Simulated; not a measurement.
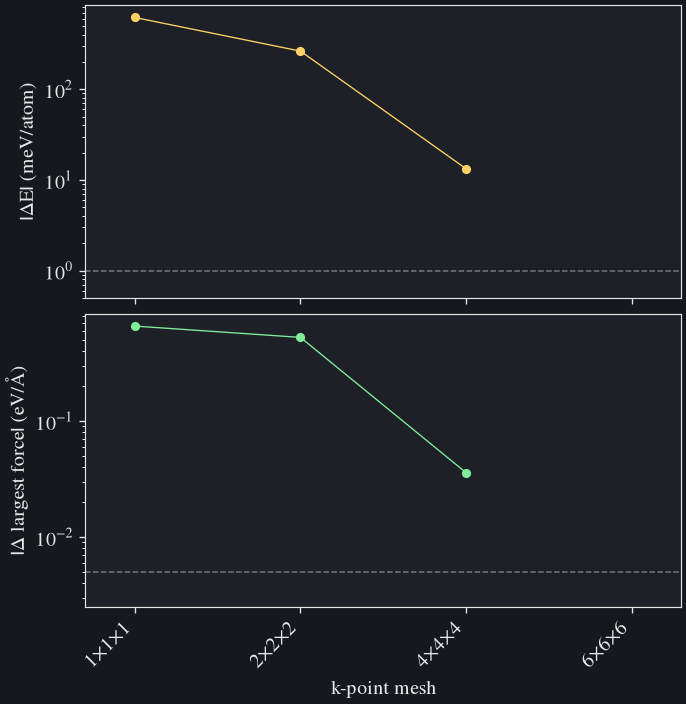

Convergence test: the k-point mesh is varied and all else is held.
The run: Ga3Se (P1, 4 atoms in the cell), by DFT PBE, scalar-relativistic, plane waves, PAW; cutoff 420 eV, Gaussian smearing of 0.1 eV.
ΔE is the free energy less its value at the densest setting, 6×6×6.
Dashed lines or grey bands mark the tolerance: 1 meV/atom and 0.005 eV/Å.
The atoms sit off their equilibrium sites.

### What is enough for the free energy to 1 meV/atom?

The free energy at the last setting but one, 4×4×4, is still more than 1 meV/atom from the densest setting's value, so the scan doesn't show it converged. It is off by 620 meV/atom at 1×1×1, 260 meV/atom at 2×2×2 and 13 meV/atom at 4×4×4 (always above it). The system is metallic at this level, and the Fermi surface makes the k-point sum converge slowly and unevenly.

### And the largest force, to 0.005 eV/Å?

The largest force at the last setting but one, 4×4×4, is still more than 0.005 eV/Å from the densest setting's value, so the scan doesn't show it converged. It is off by 0.66 eV/Å at 1×1×1, 0.53 eV/Å at 2×2×2 and 0.036 eV/Å at 4×4×4 (always above it).

Run times: 4 timed runs behind this (PBE single point; inputs of 4 atoms) took 1.1 to 25 s of wall time each, on one thread of Intel Xeon Platinum 8259CL (Skylake/Cascade Lake). Launch command: `dft run input.yaml --threads 1 --pin off --max-ram 2560MiB --backend cpu --events-out ev --progress --plain --runs-dir out`. The hosts were shared with other jobs. The program was a development build.
